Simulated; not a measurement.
**Preparing NbPO5 (P4/nmm) as a host crystal**

Aim: the runs on the perfect crystal NbPO5 (P4/nmm) that a defect calculation needs first.

Method: plane-wave PAW DFT, PBEsol; relaxation of the defect-free supercell from random displacements, a test of the host's stability.

### 1. Starting point

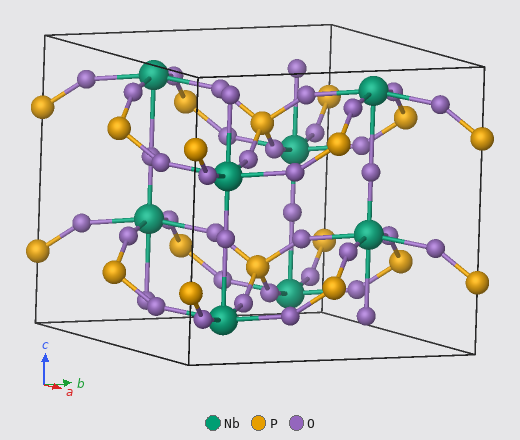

The starting structure, seen slightly off an axis (niobium teal, phosphorus orange, oxygen purple). Some periodic images of atoms are drawn too.

The cell holds 56 atoms: 8 Nb, 8 P and 40 O. Its edges and angles: a = 9.119 Å, b = 9.119 Å, c = 8.146 Å, α = 90.0°, β = 90.0°, γ = 90.0°.

### 2. Defect free supercell relaxed from displaced atoms

The input displaces the atoms at random before the relaxation, so that it can leave a symmetric saddle if there is one.

pristine.rattled/input.yaml reads:

```yaml
crystal:
  lattice:
    - [6.4483437803, 6.4483437803, 0.0]
    - [-6.4483437803, 6.4483437803, 0.0]
    - [0.0, 0.0, 8.1460776387]
  atoms:
    - { symbol: Nb, position: [0.25, 0.75, 0.1107070113] }
    - { symbol: Nb, position: [0.75, 0.25, 0.1107070113] }
    - { symbol: Nb, position: [0.25, 0.25, 0.3892929887] }
    - { symbol: Nb, position: [0.75, 0.75, 0.3892929887] }
    - { symbol: P, position: [0.0, 0.0, 0.25] }
    - { symbol: P, position: [0.5, 0.5, 0.25] }
    - { symbol: P, position: [0.0, 0.5, 0.25] }
    - { symbol: P, position: [0.5, 0.0, 0.25] }
    - { symbol: O, position: [0.4024581716, 0.4024581716, 0.3581523462] }
    - { symbol: O, position: [0.9024581716, 0.9024581716, 0.3581523462] }
    - { symbol: O, position: [0.0975418284, 0.0975418284, 0.3581523462] }
    - { symbol: O, position: [0.5975418284, 0.5975418284, 0.3581523462] }
    - { symbol: O, position: [0.25, 0.25, 0.1064493494] }
    - { symbol: O, position: [0.75, 0.75, 0.1064493494] }
    - { symbol: O, position: [0.25, 0.75, 0.3935506506] }
    - { symbol: O, position: [0.75, 0.25, 0.3935506506] }
    - { symbol: O, position: [0.0975418284, 0.4024581716, 0.3581523462] }
    - { symbol: O, position: [0.5975418284, 0.9024581716, 0.3581523462] }
    - { symbol: O, position: [0.4024581716, 0.0975418284, 0.3581523462] }
    - { symbol: O, position: [0.9024581716, 0.5975418284, 0.3581523462] }
    - { symbol: O, position: [0.0975418284, 0.9024581716, 0.1418476538] }
    - { symbol: O, position: [0.5975418284, 0.4024581716, 0.1418476538] }
    - { symbol: O, position: [0.4024581716, 0.9024581716, 0.1418476538] }
    - { symbol: O, position: [0.9024581716, 0.4024581716, 0.1418476538] }
    - { symbol: O, position: [0.0975418284, 0.5975418284, 0.1418476538] }
    - { symbol: O, position: [0.5975418284, 0.0975418284, 0.1418476538] }
    - { symbol: O, position: [0.4024581716, 0.5975418284, 0.1418476538] }
    - { symbol: O, position: [0.9024581716, 0.0975418284, 0.1418476538] }
    - { symbol: Nb, position: [0.25, 0.75, 0.6107070113] }
    - { symbol: Nb, position: [0.75, 0.25, 0.6107070113] }
    - { symbol: Nb, position: [0.25, 0.25, 0.8892929887] }
    - { symbol: Nb, position: [0.75, 0.75, 0.8892929887] }
    - { symbol: P, position: [0.0, 0.0, 0.75] }
    - { symbol: P, position: [0.5, 0.5, 0.75] }
    - { symbol: P, position: [0.0, 0.5, 0.75] }
    - { symbol: P, position: [0.5, 0.0, 0.75] }
    - { symbol: O, position: [0.4024581716, 0.4024581716, 0.8581523462] }
    - { symbol: O, position: [0.9024581716, 0.9024581716, 0.8581523462] }
    - { symbol: O, position: [0.0975418284, 0.0975418284, 0.8581523462] }
    - { symbol: O, position: [0.5975418284, 0.5975418284, 0.8581523462] }
    - { symbol: O, position: [0.25, 0.25, 0.6064493494] }
    - { symbol: O, position: [0.75, 0.75, 0.6064493494] }
    - { symbol: O, position: [0.25, 0.75, 0.8935506506] }
    - { symbol: O, position: [0.75, 0.25, 0.8935506506] }
    - { symbol: O, position: [0.0975418284, 0.4024581716, 0.8581523462] }
    - { symbol: O, position: [0.5975418284, 0.9024581716, 0.8581523462] }
    - { symbol: O, position: [0.4024581716, 0.0975418284, 0.8581523462] }
    - { symbol: O, position: [0.9024581716, 0.5975418284, 0.8581523462] }
    - { symbol: O, position: [0.0975418284, 0.9024581716, 0.6418476538] }
    - { symbol: O, position: [0.5975418284, 0.4024581716, 0.6418476538] }
    - { symbol: O, position: [0.4024581716, 0.9024581716, 0.6418476538] }
    - { symbol: O, position: [0.9024581716, 0.4024581716, 0.6418476538] }
    - { symbol: O, position: [0.0975418284, 0.5975418284, 0.6418476538] }
    - { symbol: O, position: [0.5975418284, 0.0975418284, 0.6418476538] }
    - { symbol: O, position: [0.4024581716, 0.5975418284, 0.6418476538] }
    - { symbol: O, position: [0.9024581716, 0.0975418284, 0.6418476538] }
basis:
  ecutwfc: 420
  xc_grid: 2
hamiltonian:
  xc: pbesol
kpoints:
  mp_grid: { grid: [1, 1, 1] }
scf:
  occupations: { method: fermi_dirac, width: 0.01 }
  max_iter: 80
output:
  forces: true
relax:
  f_tol: 0.01
  max_steps: 120
  random_displacement: { amplitude: 0.08, seed: 57 }
checkpoint:
  write: "../pristine.rattled.run"
  compress: false
  write_wavefunctions: false
  write_every: 100000
```

On the command line:

```
$ dft run input.yaml --threads 4 --pin off --max-ram 7536MiB --backend cpu --events-out ev --progress --plain --runs-dir out
```

Numbers of over 12 decimals in the logs are rounded to 6 here.

Log:

```text
[... repeated set-up lines and file paths are left out, and long positions are rounded to six places ...]
Engine: dft, aarch64-unknown-linux-gnu
Pseudopotentials: kind: paw
Pseudopotential: Nb, paw, valence charge 13, recommended cutoff 420 eV (normal), Nb.paw
Pseudopotential: P, paw, valence charge 5, recommended cutoff 420 eV (normal), P.paw
Pseudopotential: O, paw, valence charge 6, recommended cutoff 420 eV (normal), O.paw
Functional definition: PBEsol
  exchange = pbesol_x
  correlation = pbesol_c
Crystal: 56 atoms, lattice volume = 677.446 Å³
Basis set: ecut = 420 eV, 13311 PW (Γ), exchange–correlation on 128×128×120 points (8 copies of the dense FFT grid, shifted against one another)
Bands: 248, of which v1, the nominal top of the filled ones, is band 192 counted from 1 (191 counted from 0)
Symmetry: 1 space group operations
k-points: 1
Non-local potential: Nb, projectors of the file, l = 0: 3, l = 1: 2, l = 2: 2, l = 3: 1
Non-local potential: P, projectors of the file, l = 0: 2, l = 1: 2, l = 2: 2
Non-local potential: O, projectors of the file, l = 0: 2, l = 1: 2, l = 2: 1
PAW form: soft (Blöchl's): semilocal exchange-correlation on the pseudo side does not see the compensation charge
PAW frozen core: Nb, regenerated for the run's functional, and the local potential with it (the file was generated under x = pbe(κ = 0.804, μ = 0.219515), c = pbe(β = 0.066725))
PAW frozen core: P, regenerated for the run's functional, and the local potential with it (the file was generated under x = pbe(κ = 0.804, μ = 0.219515), c = pbe(β = 0.066725))
PAW frozen core: O, regenerated for the run's functional, and the local potential with it (the file was generated under x = pbe(κ = 0.804, μ = 0.219515), c = pbe(β = 0.066725))
PAW one-centre angular grid: Nb, 590 points (default); XC on 64 Gauss nodes
PAW one-centre angular grid: P, 110 points (default); XC on 64 Gauss nodes
PAW one-centre angular grid: O, 110 points (default); XC on 64 Gauss nodes
Initial density: superposition of atomic densities (neutral atoms: chi_scale 0, normalization atom), corrected by the library's trained network
Initial wavefunctions: pseudopotential atomic-orbital guess
Functional: x = pbesol(κ = 0.804, μ = 0.123457), c = pbesol(β = 0.046)
SCF iter   1: F=—  HF=-64350.817839 eV  |F-HF|=—  |Δ(HF+E_count)|=         —  Δρ=1.40e-2  dr2=1.03e0  ethr=1.77e-3  ⟨swp⟩=6.0  Hψ=1118  notcnv=0  defer=25
preconditioner: auto → Resta (q_TF=auto, 2.482 Å⁻¹)  ε∞=4.7  [insulator: Δε(μ)=2.341 eV  Ē_g=13.249 eV  σ=0.010 eV  W_gap=1.00  n_scr=162 (ndim 8)  ℏωp=25.5 eV  f_vac=0.072  D(μ)=0.00/eV (n_scr^D=0)  ε∞_Penn≈4.7]
SCF iter   2: F=—  HF=-64350.585326 eV  |F-HF|=—  |Δ(HF+E_count)|=   2.33e-1  Δρ=3.89e-3  dr2=1.01e-1  ethr=2.69e-4  ⟨swp⟩=3.0  Hψ=414  notcnv=0  defer=48
SCF iter   3: F=—  HF=-64350.570106 eV  |F-HF|=—  |Δ(HF+E_count)|=   1.52e-2  Δρ=2.10e-3  dr2=2.09e-2  ethr=2.63e-5  ⟨swp⟩=3.0  Hψ=361  notcnv=0  defer=48
SCF iter   4: F=—  HF=-64350.569095 eV  |F-HF|=—  |Δ(HF+E_count)|=   1.01e-3  Δρ=1.17e-3  dr2=1.12e-2  ethr=5.46e-6  ⟨swp⟩=3.0  Hψ=370  notcnv=0  defer=48
SCF iter   5: F=—  HF=-64350.567570 eV  |F-HF|=—  |Δ(HF+E_count)|=   1.52e-3  Δρ=3.44e-4  dr2=8.80e-4  ethr=2.92e-6  ⟨swp⟩=3.0  Hψ=333  notcnv=0  defer=48
SCF iter   6: F=—  HF=-64350.569465 eV  |F-HF|=—  |Δ(HF+E_count)|=   1.89e-3  Δρ=2.18e-4  dr2=3.60e-4  ethr=2.29e-7  ⟨swp⟩=3.0  Hψ=385  notcnv=0  defer=48
SCF iter   7: F=—  HF=-64350.569487 eV  |F-HF|=—  |Δ(HF+E_count)|=   2.20e-5  Δρ=7.52e-5  dr2=3.78e-5  ethr=9.37e-8  ⟨swp⟩=3.0  Hψ=330  notcnv=0  defer=48
SCF iter   8: F=—  HF=-64350.569503 eV  |F-HF|=—  |Δ(HF+E_count)|=   1.58e-5  Δρ=4.46e-5  dr2=1.34e-5  ethr=9.86e-9  ⟨swp⟩=3.0  Hψ=353  notcnv=0  defer=48
SCF iter   9: F=—  HF=-64350.569508 eV  |F-HF|=—  |Δ(HF+E_count)|=   5.25e-6  Δρ=1.87e-5  dr2=2.62e-6  ethr=3.50e-9  ⟨swp⟩=2.0  Hψ=329  notcnv=0  defer=48
SCF iter  10: F=-64350.569509 eV  HF=-64350.569509 eV  |F-HF|=2.39e-8  |Δ(HF+E_count)|=   4.77e-7  Δρ=9.37e-6  dr2=6.16e-7  ethr=6.51e-10  ⟨swp⟩=4.0  Hψ=719  notcnv=0
SCF 1 converged in 10 iterations: F = -64350.569509 eV  dr2 = 6.16e-7
  greatest PAW one-centre occupation: 0.998 electrons in one spin orbital (limit 2), on the Nb atom at site 3 (counted from 0), in its partial waves of l = 0
relax step   1: F+E_penalty+E_count = -64350.56950859 eV  Δ(F+E_penalty+E_count) = +0.000e0 eV  max|allowed force component| = 6.371e0 eV/Å  Δτ_max = 0.0000 Å  (10 SCF iters, dr2 threshold 2.50e-6 eV, accepted)
[...]
relax step   2: F+E_penalty+E_count = -64353.86481976 eV  Δ(F+E_penalty+E_count) = -3.295e0 eV  max|allowed force component| = 3.577e0 eV/Å  Δτ_max = 0.1621 Å  (8 SCF iters, dr2 threshold 1.00e-4 eV, accepted)
relax step   3: F+E_penalty+E_count = -64355.33115967 eV  Δ(F+E_penalty+E_count) = -1.466e0 eV  max|allowed force component| = 2.171e-1 eV/Å  Δτ_max = 0.1292 Å  (8 SCF iters, dr2 threshold 1.00e-4 eV, accepted)
relax step   4: F+E_penalty+E_count = -64355.38042567 eV  Δ(F+E_penalty+E_count) = -4.927e-2 eV  max|allowed force component| = 2.401e-2 eV/Å  Δτ_max = 0.0731 Å  (8 SCF iters, dr2 threshold 2.94e-6 eV, accepted)
[...]
relax step   5: F+E_penalty+E_count = -64355.38141495 eV  Δ(F+E_penalty+E_count) = -9.893e-4 eV  max|allowed force component| = 4.889e-3 eV/Å  Δτ_max = 0.0145 Å  (8 SCF iters, accepted)
SCF converged after 8 iterations
Free energy (F): -64355.381415 eV
Harris-Foulkes:  -64355.381415 eV  (|F-HF|=2.38e-8)
Internal energy: -64355.381415 eV  (E = F + TS)
E sigma→0 (E₀):  -64355.381415 eV
Fermi energy:    7.239447 eV
--- Per-component energies (eV) ---
  E_band       = -2423.239665
  E_kinetic    = 10821.767113
  E_local      = -25815.269187  (includes V_loc(G=0)·N_el)
  E_nonlocal   = 3112.354379
  E_hartree    = 8875.707368
  E_xc         = -4801.451994
  E_vxc        = -5927.734552  (∫ρ·V_xc dr)
  E_paw        = -34674.200665  (= ΣΔE_a)
  E_vpaw       = -2365.872669  (= ΣTr[D̂ρ^β])
  E_aug_tail   = 0.099200  (compensation charges beyond the density's cutoff)
  E_ewald      = -21877.677585
  E_core_change = 3.289956  (= ΣΔE_core)
  E_smearing   = -0.000000  (= −TS)
  E_closure    = -0.000000  (closes the sum)
  Σ components = -64355.381415   (vs F -64355.381415, Δ=0.00e0)
--- Forces (eV/Å), atoms counted from 1 ---
  atom   1  Nb    -0.00095966     0.00098111    -0.00101379
  atom   2  Nb    -0.00041662    -0.00202928    -0.00303479
  atom   3  Nb     0.00109526     0.00184867    -0.00126604
  atom   4  Nb    -0.00123529     0.00205825     0.00296586
  atom   5  P      0.00202336     0.00424951     0.00209463
  atom   6  P     -0.00091944     0.00104171    -0.00232231
  atom   7  P      0.00183558    -0.00061040     0.00189489
  atom   8  P     -0.00223226    -0.00276512     0.00090961
  atom   9  O      0.00118331    -0.00108429    -0.00009654
  atom  10  O      0.00093819    -0.00292653    -0.00062107
  atom  11  O     -0.00081732     0.00008930    -0.00204817
  atom  12  O     -0.00017047     0.00090245    -0.00245895
  atom  13  O      0.00151100     0.00134693     0.00029394
  atom  14  O     -0.00044986    -0.00007332    -0.00027758
  atom  15  O     -0.00262774     0.00004661    -0.00280748
  atom  16  O      0.00112602     0.00141206     0.00057344
  atom  17  O     -0.00068414    -0.00079027    -0.00116123
  atom  18  O      0.00158243    -0.00181259    -0.00197595
  atom  19  O     -0.00192885    -0.00136243    -0.00024377
  atom  20  O     -0.00141853    -0.00423917    -0.00147604
  atom  21  O      0.00002583     0.00210305     0.00089736
  atom  22  O      0.00380243     0.00114417     0.00055529
  atom  23  O     -0.00007782    -0.00000104     0.00260373
  atom  24  O      0.00087033    -0.00310459     0.00160394
[...]
atom  49  O      0.00166785    -0.00103127     0.00169839
  atom  50  O      0.00179884     0.00178343     0.00173888
  atom  51  O      0.00163758    -0.00178504     0.00191958
  atom  52  O      0.00056673    -0.00171716     0.00187517
  atom  53  O     -0.00013729     0.00067656     0.00045781
  atom  54  O     -0.00143861     0.00154128    -0.00029064
  atom  55  O     -0.00075216    -0.00131802     0.00125648
  atom  56  O     -0.00220229    -0.00127456     0.00112961
  max |Σ_I F_I| component: 3.10e-5 eV/Å
--- Relaxed structure (5 steps of the walk, 5 accepted, 0 SCFs on fresh bases) ---
  F+E_penalty+E_count = -64355.38141495 eV   max|allowed force component| = 4.889e-3 eV/Å
  atoms:
    - { symbol: Nb, position: [0.250596, 0.749395, 0.110058] }
    - { symbol: Nb, position: [0.750603, 0.249522, 0.110096] }
    - { symbol: Nb, position: [0.250053, 0.249829, 0.391840] }
    - { symbol: Nb, position: [0.750053, 0.749925, 0.391788] }
    - { symbol: P, position: [0.000339, -0.000415, 0.250849] }
    - { symbol: P, position: [0.500376, 0.499602, 0.250903] }
    - { symbol: P, position: [0.000341, 0.499743, 0.251061] }
    - { symbol: P, position: [0.500303, -0.000257, 0.250947] }
    - { symbol: O, position: [0.403866, 0.401062, 0.358893] }
    - { symbol: O, position: [0.903788, 0.901158, 0.358969] }
    - { symbol: O, position: [0.095939, 0.099567, 0.358589] }
    - { symbol: O, position: [0.595904, 0.599596, 0.358666] }
    - { symbol: O, position: [0.254873, 0.247620, 0.106856] }
    - { symbol: O, position: [0.755010, 0.746614, 0.106819] }
    - { symbol: O, position: [0.246621, 0.754077, 0.395058] }
    - { symbol: O, position: [0.746367, 0.253430, 0.395043] }
    - { symbol: O, position: [0.099738, 0.403498, 0.359077] }
    - { symbol: O, position: [0.599797, 0.903584, 0.358978] }
    - { symbol: O, position: [0.401228, 0.095471, 0.358815] }
    - { symbol: O, position: [0.901403, 0.595614, 0.358870] }
    - { symbol: O, position: [0.099328, 0.903864, 0.142963] }
    - { symbol: O, position: [0.599444, 0.404022, 0.142917] }
    - { symbol: O, position: [0.404926, 0.899863, 0.143051] }
    - { symbol: O, position: [0.904897, 0.399928, 0.143146] }
    - { symbol: O, position: [0.097073, 0.598311, 0.143140] }
    - { symbol: O, position: [0.596890, 0.098457, 0.143069] }
    - { symbol: O, position: [0.400977, 0.595976, 0.142962] }
    - { symbol: O, position: [0.900959, 0.095953, 0.142922] }
    - { symbol: Nb, position: [0.250576, 0.749587, 0.610072] }
    - { symbol: Nb, position: [0.750575, 0.249609, 0.610076] }
    - { symbol: Nb, position: [0.250022, 0.249935, 0.891830] }
    - { symbol: Nb, position: [0.750022, 0.749960, 0.891795] }
    - { symbol: P, position: [0.000392, -0.000254, 0.750912] }
    - { symbol: P, position: [0.500327, 0.499697, 0.750794] }
    - { symbol: P, position: [0.000236, 0.499885, 0.750925] }
    - { symbol: P, position: [0.500270, -0.000145, 0.751144] }
    - { symbol: O, position: [0.403810, 0.401149, 0.858766] }
    - { symbol: O, position: [0.903775, 0.901144, 0.858758] }
    - { symbol: O, position: [0.095893, 0.099598, 0.858894] }
    - { symbol: O, position: [0.595851, 0.599664, 0.858597] }
[...]
- { symbol: O, position: [0.099482, 0.904236, 0.642909] }
    - { symbol: O, position: [0.599397, 0.404083, 0.642846] }
    - { symbol: O, position: [0.404881, 0.900076, 0.643160] }
    - { symbol: O, position: [0.904783, 0.400143, 0.642919] }
    - { symbol: O, position: [0.096842, 0.598690, 0.643114] }
    - { symbol: O, position: [0.596946, 0.098550, 0.643337] }
    - { symbol: O, position: [0.400933, 0.596103, 0.642889] }
    - { symbol: O, position: [0.901075, 0.096226, 0.643029] }
```

The job ended after 44 s (4 threads of Arm Neoverse N1, shared host; peak memory 0.83 GiB).

The steps of the relaxation:

```tsv
step	energy less that of the first step (eV)	largest force component (eV/Å)
1	0.0000	6.3711
2	-3.2953	3.5769
3	-4.7617	0.2171
4	-4.8109	0.0240
5	-4.8119	0.0049
```

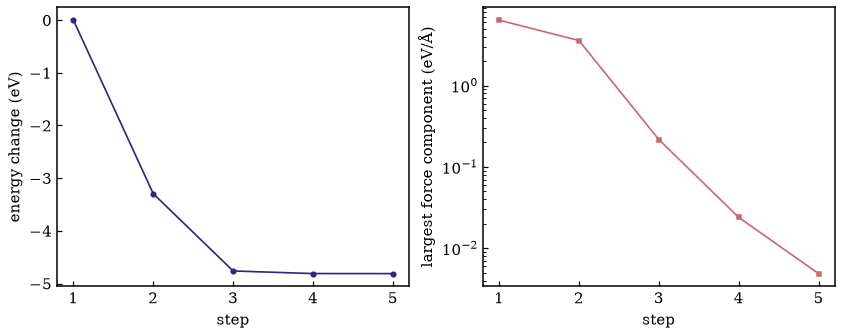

Energy and largest force along the relaxation.

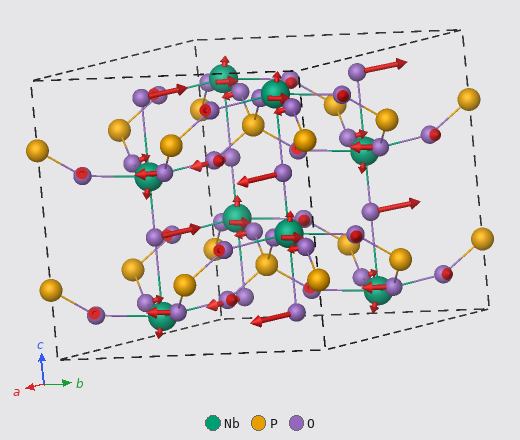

Displacements in the relaxation from the typed sites, exaggerated, the mean shift taken out; the longest in the cell stands for 0.05 Å. Some periodic images of atoms are drawn too.

The atoms that moved most (Å, from the sites as typed, ahead of the random displacement, the mean shift of all atoms taken out):

```tsv
atom	dx	dy	dz	length
O43	-0.052	0.001	0.004	0.052
O15	-0.052	0.003	0.005	0.052
O14	0.051	0.009	-0.005	0.052
O42	0.050	0.008	-0.005	0.051
O16	-0.049	-0.003	0.004	0.049
O44	-0.049	-0.001	0.005	0.049
O41	0.046	0.013	-0.004	0.048
O13	0.043	0.014	-0.004	0.046
```

The relaxation ends 86 meV an atom lower than the displaced start, with a largest force component of 0.0049 eV/Å.

### 3. What came out

| Quantity | Value |
| --- | --- |
| symmetric supercell less the displaced and relaxed one | 0.001 eV |

What this shows: The energy fell by 4.812 eV from the randomly displaced start; against the sites as typed, O43 ends farthest off, by 0.05 Å, once the mean shift is taken out. The displaced cell ends within 0.01 eV of the symmetric one, so no lower structure shows in this supercell. All at zero temperature.

[Logs are printed without paths, hosts, clocks, repeated set-up lines and the standing remarks that a program may print on its own settings, such as how far it seeks lower states.]

[Hosts, paths, dates, database ids (printed as entryN), source tags and the programs' standing remarks are cut or masked in the printed files.]

[Runs of the host that timed out are not shown.]

[For some hosts the program warned that the k-mesh of the response run may be too coarse for force constants and the static dielectric constant; such warnings are not always shown.]
